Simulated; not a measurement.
# Atomic motion in the optical modes of PbS

PbS in the orthorhombic space group Cmcm. The arrows show how the atoms move in three of the vibrations at the zone centre; half a period later all arrows turn round. Modes computed with LDA by linear response (a plane-wave cutoff of 420 eV and 10 × 10 × 8 k-points), at the computed lattice constants.

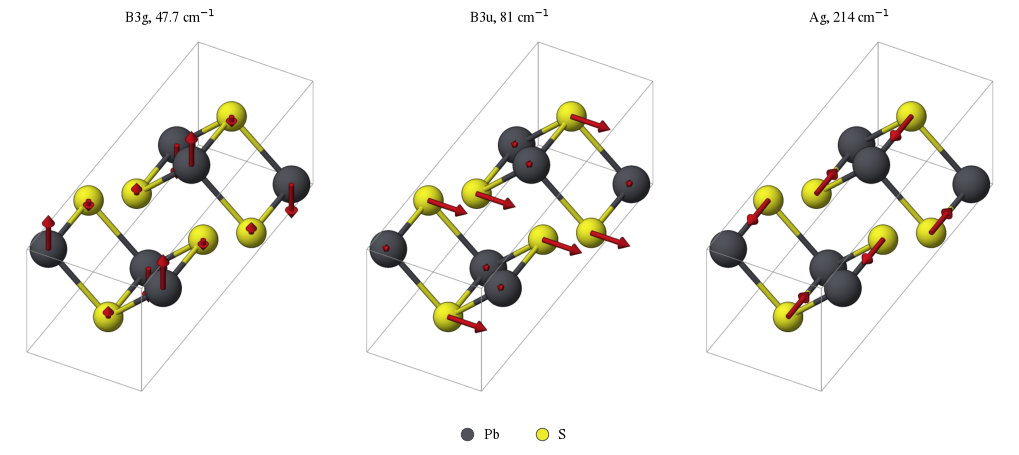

- The B3g mode at 47.7 cm⁻¹: Pb has 98 % of the kinetic energy.
- The B3u mode at 81 cm⁻¹: S has 87 % of the kinetic energy.
- The Ag mode at 214 cm⁻¹: S has 91 % of the kinetic energy.

Away from the zone centre this structure has imaginary frequencies with LDA, so it isn't stable at this level.

Run time: 91 s on 4 threads of Arm Neoverse V1, shared host (DFPT phonons, LDA, PbS, 4 atoms, k-mesh 10×10×8, cutoff 420 eV).
